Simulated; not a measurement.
**Single-point calculation, with input and output: C₃H₃O (charge +1)**

The run: single-point calculation of C₃H₃O, charge +1. Method and program: RKS wB97M-V/def2-TZVPP.

The geometry is a minimum found at another level. The geometry comes from this level: PBE0-D4/def2-TZVP.

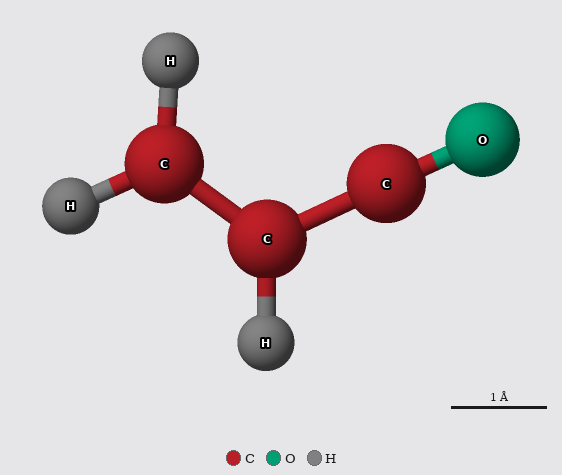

Fig. 1: The structure as given in the input (ball-and-stick view, seen on its broad side). Bond lengths as drawn: C–C 1.34 to 1.39 Å, C–H 1.09 Å and C–O 1.12 Å.

The input
```yaml
crystal:
  periodic: [false, false, false]
  atoms:
    - {symbol: C, position_ang: [0.093171, 0.929083, -0.438219]}
    - {symbol: C, position_ang: [-0.475736, -0.205028, 0.005978]}
    - {symbol: C, position_ang: [0.323453, -1.154739, 0.632281]}
    - {symbol: O, position_ang: [0.956672, -1.924626, 1.136979]}
    - {symbol: H, position_ang: [-0.520218, 1.677879, -0.928813]}
    - {symbol: H, position_ang: [-1.530234, -0.457302, -0.080250]}
    - {symbol: H, position_ang: [1.152883, 1.134721, -0.327955]}
basis:
  gaussian: {orbitals: def2-TZVPP}
total_charge: 1
hamiltonian: {xc: {name: wB97M-V}}
```

Command:
```bash
dft run in.yaml --threads 2 --pin off --events-out ev --progress --plain --max-ram 4352MiB
```

Log
```
Functional definition: wB97M-V
  name "wB97M-V"
  cite "Mardirossian & Head-Gordon, J. Chem. Phys. 144, 214110 (2016) doi:10.1063/1.4952647"
  cite "Becke, J. Chem. Phys. 107, 8554 (1997) doi:10.1063/1.475007"
  cite "Vydrov & Van Voorhis, J. Chem. Phys. 133, 244103 (2010) doi:10.1063/1.3521275"
  # Of w^i u^j: cxij and so on, Table III.
  parameter omega = 0.3/bohr
  parameter cx = 0.15
  parameter cx01 = 1.007
  parameter cx10 = 0.259
  parameter css00 = 0.443
  parameter css04 = -1.437
  parameter css10 = -4.535
  parameter css20 = -3.390
  parameter css43 = 4.278
  parameter cos00 = 1.000
  parameter cos10 = 1.358
  parameter cos20 = 2.924
  parameter cos21 = -8.812
  parameter cos60 = -1.390
  parameter cos61 = 9.142
  parameter b = 6.0
  parameter c = 0.01
  gx(w, u) = 1 - cx + cx01*u + cx10*w
  gss(w, u) = css00 + css04*u^4 + css10*w + css20*w^2 + css43*w^4*u^3
  gos(w, u) = cos00 + cos10*w + (cos20 + cos21*u)*w^2 + (cos60 + cos61*u)*w^6
  exchange = spin_sum(e_x_unif_sr(omega)*gx(b97_w, b97_u_x)) + cx*exact_x_sr(omega) + exact_x_lr(omega)
  correlation = spin_sum(e_c_pw_mod_same_spin*gss(b97_w, b97_u_same))
      + integral(e_c_pw_mod_opposite_spin*gos(b97_w_opposite, b97_u_opposite)) + vv10(b, c)
868 factors; their error is unknown
207 factors; integrals over basis functions are off by at most 9.5e-6 eV
mean field evaluation 1: about -5191.9651 eV, gradient 5.8e1 eV
mean field evaluation 2: about -5190.9819 eV, gradient 6.6e1 eV
mean field evaluation 4: about -5197.7914 eV, gradient 2.2e0 eV
mean field evaluation 8: about -5197.8089 eV, gradient 3.3e-2 eV
mean field evaluation 16: about -5197.8058 eV, gradient 5.2e-5 eV
mean field -5197.80582257 eV, -191.0158407800 hartree, gradient 2.6e-5 eV, S^2 0.000000; 0 other end points of the search recorded, 0 dependent functions left out
reference -5197.80585859 eV, -191.0158421040 hartree; 14, 14 occupied and 152, 152 virtual orbitals, 868 factors
Total energy: -5197.80585859 eV, -191.0158421040 hartree
```

Key numbers

| quantity | value |
| --- | --- |
| outcome | converged |
| total energy | −5197.8059 eV |
| SCF solution under orbital rotations | stable |
| hardware | 2 threads of Intel Xeon, 31 GiB of memory available, shared host |
| wall time | 2.4 s (CPU time 4.5 s) |
| peak memory | 0.37 GiB |
